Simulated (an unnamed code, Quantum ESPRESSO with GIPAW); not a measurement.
# P2O5: which site gives which 17O line?

The values are calculated: DFT, PBEsol, plane-wave PAW (pslibrary 1.0.0 recipes), scalar-relativistic, GIPAW shieldings (Quantum ESPRESSO with GIPAW, a patched development version); field gradients by the unnamed code. Shieldings are without the macroscopic shape term, which is common to all sites.

```cif
data_structure
_symmetry_space_group_name_H-M 'P 1'
_symmetry_Int_Tables_number 1
_cell_length_a 8.5713
_cell_length_b 4.8367
_cell_length_c 9.1104
_cell_angle_alpha 68.061
_cell_angle_beta 31.562
_cell_angle_gamma 80.377
_cell_volume 174.26
loop_
_atom_site_label
_atom_site_type_symbol
_atom_site_fract_x
_atom_site_fract_y
_atom_site_fract_z
_atom_site_occupancy
P1 P 0.74204 0.76036 0.90713 1
P2 P 0.76036 0.74204 0.59047 1
P3 P 0.34287 0.65953 0.50796 1
P4 P 0.65953 0.34287 0.48964 1
O5 O 0.60278 0.60278 0.89722 1
O6 O 0.35278 0.35278 0.64722 1
O7 O 0.97516 0.56836 0.80212 1
O8 O 0.56836 0.97516 0.65436 1
O9 O 0.44788 0.59564 0.27484 1
O10 O 0.59564 0.44788 0.68164 1
O11 O 0.87600 0.10130 0.73350 1
O12 O 0.10130 0.87600 0.28920 1
O13 O 0.51650 0.96080 0.37400 1
O14 O 0.96080 0.51650 0.14870 1
```

The cell is an entry of the Crystallography Open Database; it need not be the form that is stable at ambient conditions. The coordinates shown are those after relaxation (atoms relaxed).

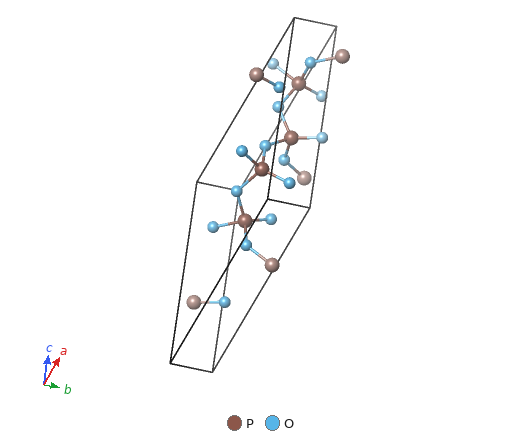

The structure (phosphorus brown, oxygen blue). Some periodic images of atoms are drawn too.

The O sites:

```tsv
site	atom no.	atoms in cell	site symmetry	surroundings	bonds (Å)
O(1)	5	2	2	bridging P-O-P, 121°	1.598
O(2)	7	4	1	bridging P-O-P, 134°	1.58 to 1.60
O(3)	11	4	1	non-bridging on P	1.459
```

The lines, in order of position:

```tsv
line	σ_iso (ppm)	relative area	span (ppm)	skew	|C_Q| (MHz)	η_Q
A	117.0	2	81.1	0.85	4.60	0.15
B	113.2	2	87.4	0.81	8.88	0.32
C	100.8	1	87.8	0.34	8.18	0.60
```

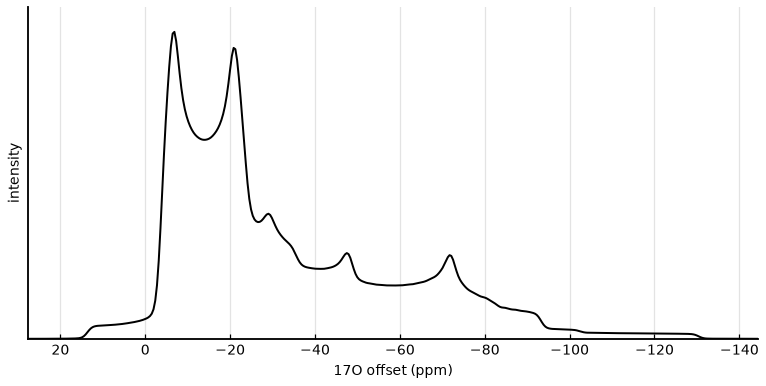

Simulated spectrum: 17O fast MAS, 16.4 T (94.7 MHz), central transition to second order, lines broadened by 2.1 ppm; the axis counts ppm from the isotropic position of the most shielded site, as −Δσ; rigid lattice, with dipolar and J couplings and satellite transitions left out. Most prominent maxima (ppm: height): -6.9: 1.00, -20.8: 0.95, -47.5: 0.28, -71.7: 0.27.

**Question.** Which site gives which line?

By the calculation: A is O(3) (non-bridging on P); B is O(2) (bridging P-O-P, 134°); C is O(1) (bridging P-O-P, 121°). The areas settle C, whose multiplicities are unique. The kinds of oxygen differ: non-bridging on P (O(3)) has σ near 117 ppm and |C_Q| near 4.6 MHz; bridging P-O-P (O(2) and O(1)) has σ near 107 ppm and |C_Q| near 8.5 MHz.

Measured cost of this study's runs, whether or not they are used above (PBEsol, P2O5, 14 atoms), on shared hosts:

| program | run | k-mesh | cutoff | hardware | wall time |
| --- | --- | --- | --- | --- | --- |
| unnamed code | SCF and fields at the nuclei | 4×4×4 | 420 eV | 4 threads of Arm Neoverse V1 | 4 s |

Each time is that of one step. Some steps read the files of earlier runs, which need not all be listed here.

[Banner, clock, file and message-heading lines were taken out of the pw.x and gipaw.x logs.]

[Logs are printed without paths, hosts, clocks, repeated set-up lines and the standing remarks that a program may print on its own settings, such as how far it seeks lower states.]

[Hosts, paths, dates, database ids (printed as entryN), source tags and the programs' standing remarks are cut or masked in the printed files.]

[This study's Quantum ESPRESSO runs used a patched development version (8.0dev).]
